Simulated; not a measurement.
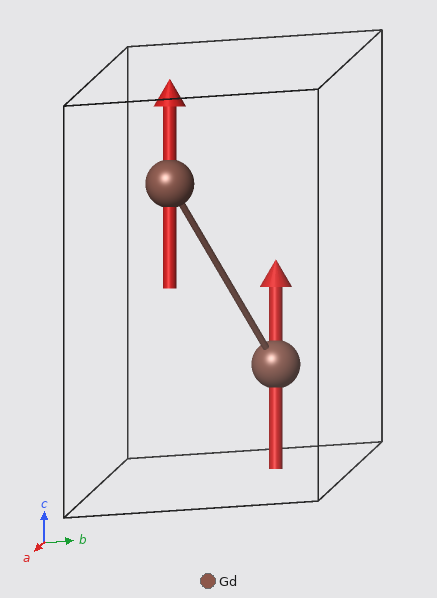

The image is a ball-and-stick drawing of a crystal, viewed slightly off an axis. The lines enclose the simulation cell; boundary atoms appear with their images. Arrows are the site magnetic moments above 0.25 μB; longer means larger, and red and blue are up and down (without spin-orbit coupling the axis itself is arbitrary).

This is the state reached for Gd. Theory: DFT, BLYP, plane waves (420 eV) with PAW, scalar-relativistic. Numerical settings: a 13×13×7 sampling of the Brillouin zone, Fermi-Dirac smearing of 0.05 eV, collinear spins.

Q: How are the moments ordered?

A: Ferromagnetic (within this cell). Site moments: 2 Gd +7.3 μB. The net spin moment of the whole cell is 15.0 μB, including what lies between the atoms and on sites without an arrow.

The structure was taken from a structure as deposited in the Crystallography Open Database. Earlier steps of the study may have refined or changed the cell and positions. The program was used for an electronic-structure calculation on it.

Run time: the BLYP equation of state behind this (2 atoms in its input) needed 15 s of wall time on 4 threads (processor not recorded). The program was a development build.
